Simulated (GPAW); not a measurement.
# PbF2 (Fluorocronite): changed settings of a GW run in GPAW

What do changed inputs do to GW on PbF2 (Fluorocronite)?

Method: PBE and many-body steps on it, plane waves, in GPAW 26.7.0.

The database entry behind the starting cell differs from later determinations by our own check (0.1 to 0.3 % short, probably kX units), so it need not match the best structure at ambient conditions.

### 1. Starting point

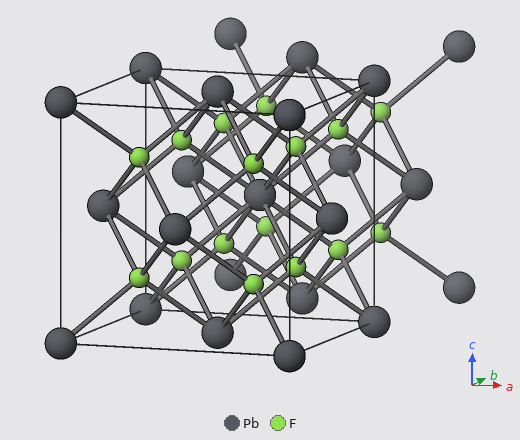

The cell as given, slightly off an axis (lead dark grey, fluorine green). 1×2×1 cells are drawn. This picture shows the conventional cell, with its axes. Some periodic images of atoms are drawn too.

As a file:

```cif
data_structure
_symmetry_space_group_name_H-M 'P 1'
_symmetry_Int_Tables_number 1
_cell_length_a 4.1912
_cell_length_b 4.1912
_cell_length_c 4.1912
_cell_angle_alpha 60.000
_cell_angle_beta 60.000
_cell_angle_gamma 60.000
_cell_volume 52.06
loop_
_atom_site_label
_atom_site_type_symbol
_atom_site_fract_x
_atom_site_fract_y
_atom_site_fract_z
_atom_site_occupancy
Pb1 Pb 0.00000 0.00000 0.00000 1
F2 F 0.25000 0.25000 0.25000 1
F3 F 0.75000 0.75000 0.75000 1
```

The cell and positions come from the Crystallography Open Database and are kept as given unless a step says otherwise. This is not the form that PbF2 usually takes at ambient conditions. Spin-orbit coupling is left out unless a step names it.

### 2. Base

This step: GPAW 26.7.0; G0W0 on PBE, plane waves, PAW.

G0W0 replaces the xc potential by the self-energy, built once from these orbitals. Only a window of levels is corrected, while the sums run over the empty bands that the input names.

Contents of run.py:

```python
import json
import numpy as np
from gpaw.mpi import world
from gpaw.response.g0w0 import G0W0

gw = G0W0('full.gpw',
    filename='gw',
    kpts=[0, 3, 5],
    bands=(12, 16),
    ecut=60,
    nbands=54,
    integrate_gamma='WS',
    ppa=True)
gw.calculate()
res = {mode: {k: v for k, v in r.items() if k != 'sigma_eskwn'}
       for mode, r in gw.all_results.items()}

if world.rank == 0:
    with open('result.json', 'w') as f:
        json.dump(res, f, default=lambda x: x.tolist())
```

Launch:

```sh
$ mpirun -n 4 gpaw python run.py
```

Numbers of over 12 decimals in the logs are rounded to 6 here.

What it wrote:

```text
Using integrator: PointIntegrator
FrequencyGridDescriptor(from 0.000+0.000j to 0.000+27.211j eV, 2 points)
Nonperiodic BCs:  [False False False]
Using integrator: PointIntegrator
FrequencyGridDescriptor(from 0.000+0.000j to 0.000+27.211j eV, 2 points)
Nonperiodic BCs:  [False False False]
  ___  _ _ _
 |   || | | |
 | | || | | |
 |__ ||_____|
 |___|

BZ k-points: Symmetries present (total): 48

  [... matrices ...]
64 k-points: 4 x 4 x 4 Monkhorst-Pack grid + [1/8,1/8,1/8]
8 k-points in the irreducible part of the Brillouin zone
       k-points in crystal coordinates                weights
   0:     0.00000000    0.00000000    0.00000000          1/64
   1:     0.25000000    0.25000000    0.00000000          6/64
   2:     0.25000000    0.25000000    0.25000000          8/64
   3:     0.50000000    0.25000000   -0.25000000          6/64
   4:     0.50000000    0.25000000    0.25000000         12/64
   5:     0.50000000    0.50000000    0.00000000          3/64
   6:     0.50000000    0.50000000    0.25000000         24/64
   7:     0.50000000    0.50000000    0.50000000          4/64

Distributing spins, k-points and bands (1 x 3 x 4) over 4 processes
Number of blocks: 1

Quasi particle states:
k-points (IBZ indices): [0, 3, 5]
Band range: (12, 16)
  [... matrices ...]
Computational parameters:
Plane wave cut-off: 60 eV
Number of bands: 54
Coulomb cutoff: None
Broadening: 0.1 eV

fxc modes: GW
Kernel: RPA
Using Godby-Needs plasmon-pole approximation:
  Fitting energy: i*E0, E0 = 1.000 Hartree
Summing all q:

Calculating screened Coulomb potential
No Coulomb truncation
FrequencyGridDescriptor(from 0.000+0.000j to 0.000+27.211j eV, 2 points)
Removing empty qpoint cache files...

Calculating chi0 body with:
    Ground state adapter containing:
    Number of spins: 1
    Number of kpoints: 64
    Number of irreducible kpoints: 8
    Number of completely occupied states: 14
    Number of partially occupied states: 14
    Occupied states memory: 2.953125 M / cpu

    Linear response parametrization:
    q_c: [0.0, 0.0, 0.0]
    Number of frequency points: 2
    Planewave cutoff: 60.0
    Number of bands: 54
    Number of planewaves: 59
    Broadening (eta): 1e-06
    comm.size: 4
    kncomm.size: 4
    blockcomm.size: 1

    Memory estimate of potentially large arrays:
        chi0_wGG: 0.106232 M / cpu
Integrating chi0 body.

Symmetries of q_c:
    Direct symmetries (Uq -> q): 48
    Indirect symmetries (TUq -> q): 0
In total 48 allowed symmetries.

  [... matrices ...]
8 groups of equivalent kpoints. 87.5% reduction.

Integral kind: response function
Integrating chi0 head and wings.

Symmetries of q_c:
    Direct symmetries (Uq -> q): 48
    Indirect symmetries (TUq -> q): 0
In total 48 allowed symmetries.

  [... matrices ...]
8 groups of equivalent kpoints. 87.5% reduction.

Integral kind: response function wings

Calculating chi0 body with:
    Ground state adapter containing:
    Number of spins: 1
    Number of kpoints: 64
    Number of irreducible kpoints: 8
    Number of completely occupied states: 14
    Number of partially occupied states: 14
    Occupied states memory: 2.953125 M / cpu

    Linear response parametrization:
[... the further q-points ...]

Results:
f:      Occupation numbers
eps:     KS-eigenvalues [eV]
vxc:     KS vxc [eV]
exx:     Exact exchange [eV]
sigma:   Self-energies [eV]
dsigma:  Self-energy derivatives
Z:       Renormalization factors
qp:      QP-energies [eV]

k-point 0 (0): (0.000, 0.000, 0.000)                GW
band       f     eps     vxc     exx   sigma  dsigma       Z      qp
                                                                   GW
  12   1.000   0.535 -22.929 -30.398   5.909  -0.322   0.757  -0.646
  13   1.000   0.535 -22.929 -30.398   5.909  -0.322   0.757  -0.646
  14   0.000   9.267 -12.669  -7.918  -3.115  -0.173   0.852  10.662
  15   0.000   9.267 -12.669  -7.918  -3.115  -0.173   0.852  10.661

k-point 1 (3): (0.500, 0.250, -0.250)                GW
band       f     eps     vxc     exx   sigma  dsigma       Z      qp
                                                                   GW
  12   1.000   1.022 -24.062 -31.466   5.937  -0.316   0.760  -0.093
  13   1.000   2.568 -22.434 -26.947   3.603  -0.248   0.801   1.839
[...]
k-point 2 (5): (0.500, 0.500, 0.000)                GW
band       f     eps     vxc     exx   sigma  dsigma       Z      qp
                                                                   GW
[...]
13   1.000   2.423 -21.830 -26.262   3.468  -0.244   0.804   1.649
  14   0.000   6.914 -12.436  -8.333  -2.864  -0.165   0.858   7.977
  15   0.000  10.402 -16.737 -11.784  -2.822  -0.199   0.834  12.180
```

Elapsed: 14 s, on 4 MPI ranks of Arm Neoverse V2, shared host; peak memory 1.4 GiB; 58 s of CPU time.

This step gave:

- G0W0 gap on the points computed: 6.138 eV
- least direct G0W0 gap on the computed points: 6.328 eV
- Z at the valence top: 0.8010
- Z at the conduction bottom: 0.8582
- starting gap on the mesh: 4.345 eV
- k of the valence top: 0.5, 0.25, -0.25
- k of the conduction bottom: 0.5, 0.5, 0

The gap on the mesh goes from 4.35 eV to 6.14 eV, a correction of +1.79 eV.

### 3. Unknown treatment of q = 0

Changes to run.py since step 2:

```diff
@@ -9,5 +9,5 @@
     bands=(12, 16),
-    ecut=60,
-    nbands=54,
-    integrate_gamma='WS',
+    ecut=80,
+    nbands=84,
+    integrate_gamma='analytic',
     ppa=True)
```

Launch:

```sh
$ mpirun -n 4 gpaw python run.py
```

What it wrote:

```text

--- the script ended with ---
KeyError: 'analytic'
```

Run time: 11 s. Hardware: 4 MPI ranks; peak memory 0.57 GiB.

The run stopped with an error after 11 s.

The fault put into this input: unknown treatment of q = 0.

### 4. Side by side

Times are wall times on 4 MPI ranks of Arm Neoverse V2, shared host, good to a factor of about two.

```tsv
run	mesh	bands	screening cutoff (eV)	DFT gap (eV)	gap on the mesh (eV)	direct (eV)	time
base	4×4×4	54	60	4.345	6.138	6.328	14 s
```

### 5. Summary of results

```json
{
  "base": "6.138 eV",
  "known limits": "not at the basis limit; no spin-orbit coupling; coarse k mesh"
}
```

What this shows: Bands and cutoff are finite, so the gap is not at the basis limit. The miss can reach some tenths of an eV and take either sign; the mesh is an error of its own. These stock PAW sets were not made for GW. In the G0W0 run levels were corrected at 3 k points alone, so a gap called «on the mesh» is the least over those, and an edge elsewhere would be missed. The 4×4×4 mesh is coarse for this cell, which bears on the long-range parts of exchange and screening. Where an edge is built on 6p states of lead, bismuth or thallium, scalar-relativistic gaps usually stand too wide, by a few tenths to over one eV. The many-body steps are scalar-relativistic: spin-orbit coupling is not in them.

[Paths, hosts, dates, memory and timing lines, banners, echoed tables and standing remarks are left out of the program output.]

[Logs are printed without paths, hosts, clocks, repeated set-up lines and the standing remarks that a program may print on its own settings, such as how far it seeks lower states.]

[Runs of the session that timed out or met a known fault of the program may be left out.]

[Hosts, paths, dates, database ids (printed as entryN), source tags and the programs' standing remarks are cut or masked in the printed files.]
